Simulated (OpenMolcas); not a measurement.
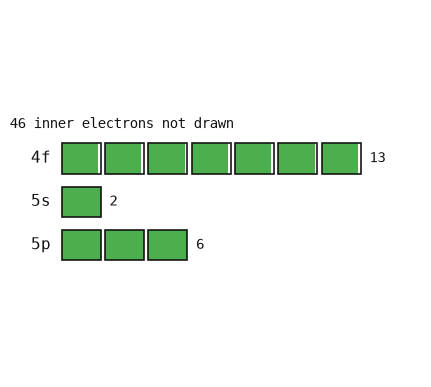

*The outer shells of the leading configuration of the lowest level: a box for each of the 2l + 1 orbitals, shaded by the share of the shell that is filled, with the electron count at the right.*

# Run report: Yb³⁺, multiconfigurational calculation

System: Yb³⁺, among 8 point charges of −1 e at 2.44 Å, hexagonal bipyramid (D6h), axial distortion 1.09, whose field is part of the energies.
Method: state-averaged SS-CASPT2, IPEA shift 0.25, imaginary shift 0.1 hartree, closed shells 5s 5p correlated, active space 13 electrons in the shell 4f, basis ANO-RCC-VTZP, DKH2 scalar Hamiltonian, spin-orbit coupling by RASSI with atomic mean-field integrals (OpenMolcas).

The input:
```
&GATEWAY
Coord
1

Yb 0.0 0.0 0.0
Basis=ANO-RCC-VTZP
Group=XYZ
NoMove
AngMom=0.0 0.0 0.0
AMFI
XField
4 Angstrom 0
2.440000 0.000000 0.000000 -1.000000
1.220000 2.113102 0.000000 -1.000000
1.220000 -2.113102 0.000000 -1.000000
0.000000 0.000000 2.659600 -1.000000
&SEWARD
&RASSCF
FileOrb=start.orb
Symmetry=2
Spin=2
nActEl=13 0 0
Inactive=15 12
Ras2=0 7
CIRoot=7 7 1
SDav=7
CIMx=300
Iter=120 100
PrWF=0.3
OrbListing=Nothing
MaxOrb=0
>>> COPY $Project.JobIph JOB001
&RASSI
NrOfJobIphs=1 7
1 2 3 4 5 6 7
IphNames
JOB001
EJob
SpinOrbit
DIPRint=1.0
SOCoupling=1000.0
Subsets=2
Property=9
'ANGMOM' 1 'ANGMOM' 2 'ANGMOM' 3 'MLTPL  1' 1 'MLTPL  1' 2 'MLTPL  1' 3
'AMFI' 1 'AMFI' 2 'AMFI' 3
SOProperty=3
'ANGMOM' 1 'ANGMOM' 2 'ANGMOM' 3
>>> COPY JOB001 $Project.JobIph
&CASPT2
Multistate=7 1 2 3 4 5 6 7
NoMult
Frozen=14 9
IPEA=0.25
Imaginary=0.1
MaxIter=60
WThr=0.0 0.3 0.05
PrWF=0.5
NoMix
```

The file start.orb holds starting orbitals from an earlier step. A driver script formed the levels outside the program, from RASSI's spin-orbit matrix and the CASPT2 energies (for multi-state variants, the effective Hamiltonian), averaged over the components of each term or state. The log and the time are those of the CASPT2 step.

Run as:
```bash
OMP_NUM_THREADS=1 MOLCAS_MEM=2252 MOLCAS_PROJECT=a pymolcas a.inp > a.log  # once for each step of the input, in one work folder
```

The program's output (extracts):
```
--- CASPT2 ---
Orbital specifications:
      -----------------------

      Symmetry species                           1   2
                                                ag  au
      Frozen orbitals                           14   9
      Inactive orbitals                          1   3
      Active orbitals                            0   7
      Secondary orbitals                        36  34
      Deleted orbitals                           0   0
      Number of basis functions                 51  53
Type of calculation                        SS-CASPT2
      Fock operator                              state-specific
      IPEA shift                                 0.25
      Real shift                                 0.00
      Imaginary shift                            0.10
      The input orbitals will be transformed to quasi-canonical
Reference energy:      -14050.1727906502
      E2 (Non-variational):      -1.0119129381
      Shift correction:          -0.0002417627
      E2 (Variational):          -1.0121547008
      Total energy:          -14051.1849453510
      Residual norm:              0.0000005857
      Reference weight:           0.88473
      Contributions to the CASPT2 correlation energy
      Active & Virtual Only:         -0.5268771082
      One Inactive Excited:          -0.3200393896
      Two Inactive Excited:          -0.1649964402
Reference energy:      -14050.1725503469
      E2 (Non-variational):      -1.0117970456
      Shift correction:          -0.0002417526
      E2 (Variational):          -1.0120387981
      Total energy:          -14051.1845891450
      Residual norm:              0.0000005971
      Reference weight:           0.88475
      Contributions to the CASPT2 correlation energy
      Active & Virtual Only:         -0.5267929136
      One Inactive Excited:          -0.3200049889
      Two Inactive Excited:          -0.1649991431
::    CASPT2 Root  1     Total energy: -14051.18494535
::    CASPT2 Root  2     Total energy: -14051.18458915
::    CASPT2 Root  3     Total energy: -14051.18044990
::    CASPT2 Root  4     Total energy: -14051.18044932
::    CASPT2 Root  5     Total energy: -14051.17973303
::    CASPT2 Root  6     Total energy: -14051.17973340
::    CASPT2 Root  7     Total energy: -14051.17929591
```

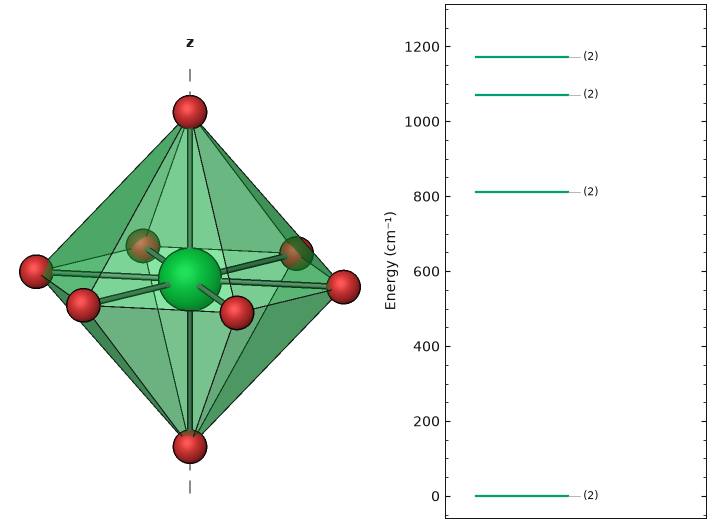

*Yb³⁺ (4f¹³) among 8 point charges of −1 e at 2.44 Å, arranged as: hexagonal bipyramid (D6h), axial distortion 1.09, with its levels. Labels give the representation in O, Td, D4 or D3 as the site allows (double group for half-integer spin) where it could be assigned and, in brackets, the degeneracy; spin-free states, where drawn, share the zero of the spin-orbit levels.*

The ground level is a Kramers doublet, 100 % from states of spin multiplicity 2, effective J = 3.50, with |mJ| = 7/2 the largest share (100 %). Its principal g values are 0.13, 0.13 and 8.00, easy-axis. The next level lies at 811 cm⁻¹. The lowest J multiplet spreads over 1,170 cm⁻¹.

Results in brief:

| quantity | value |
| --- | --- |
| outcome | converged |
| energy of the lowest spin-free term | −14051.18495 hartree |
| energy of the lowest spin-orbit level | −14051.20492 hartree |
| CASPT2 correlation energy | −1.0122 hartree |
| largest spread among components of a term | 0.1 cm⁻¹ |
| lowest reference weight | 0.885 |
| hardware | 1 thread of Arm Neoverse V2, 112 GiB of memory available, shared host |
| wall time | 3.1 s |

Notes:

To bear in mind: point charges have no covalency.
